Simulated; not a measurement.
# How much light BeTe reflects

BeTe, cubic, space group F4̄3m (No. 216); a = 5.540 Å. The program computed the response with LDA, for independent particles, on a mesh of 8 × 8 × 8 k-points, with Gaussian lines of 0.25 eV full width. The curve follows from the dielectric function.

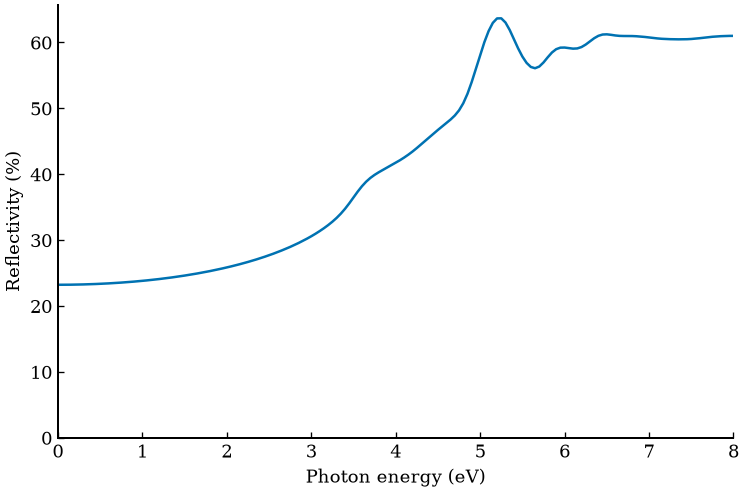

At normal incidence a surface in air reflects 25.9 % of light of 2.0 eV.

Small bumps, above all near the onset, can be left over from the k-mesh. Excitons, which would raise the index near the gap, are left out. Local fields are left out too. The smallest gap of all, 1.84 eV on the mesh, is indirect; the weak absorption that sets in there needs phonons and is missing here. LDA as a rule gives too small a gap, and with it too large a refractive index. Spin–orbit coupling, sizeable for Te, isn't included.

The run (SCF and optical response, LDA, BeTe, 2 atoms, k-mesh 7×7×7, cutoff 420 eV, dense mesh 8×8×8) took 3.4 s on 4 threads of AMD EPYC 9R14 (Zen 4), shared host.
